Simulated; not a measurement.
# GaAs and InAs: how the bands change down the column

GaAs and InAs in one structure type (F4̄3m), both from an r²SCAN calculation by the program. They differ in one element alone, Ga and In, which stand in one column of the periodic table. Each panel has its zero at its own valence-band top.

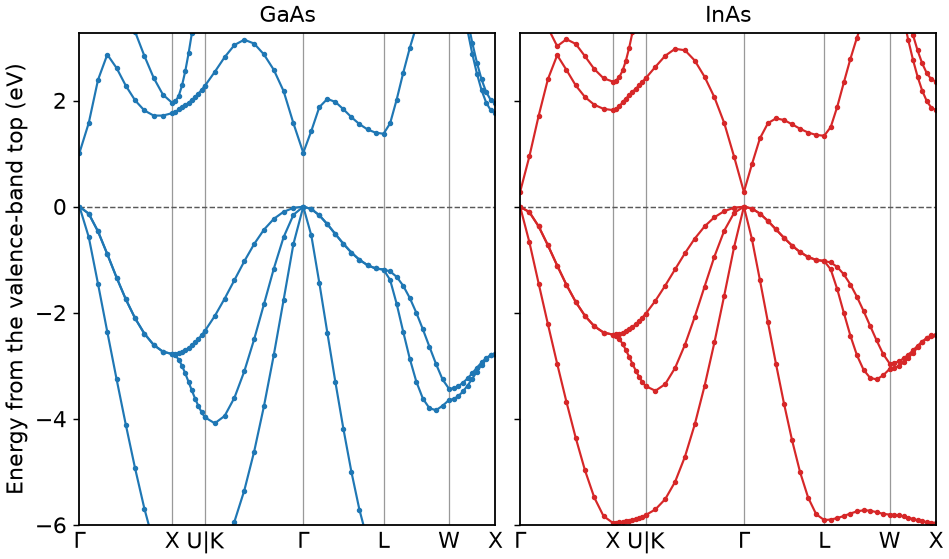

```
compound  a (Å)  gap on the path (eV)    kind  valence top  conduction bottom
    GaAs   5.65                  1.02  direct            Γ                  Γ
    InAs   6.04                  0.28  direct            Γ                  Γ
```

From GaAs to InAs the gap falls, from 1.02 to 0.28 eV. Both gaps are direct on this path. Spin–orbit coupling is left out, which matters most for the heaviest of them.

What the underlying runs cost (SCF and bands, r2SCAN, 2 atoms, cutoff 500 eV), on shared hosts:

| formula | k-mesh | hardware | wall time |
| --- | --- | --- | --- |
| GaAs | 8×8×8 | 12 threads of Intel Xeon 6975P-C (Granite Rapids) | 1.4 s |
| InAs | 6×6×6 | 12 threads of Arm Neoverse V2 | 3.7 s |
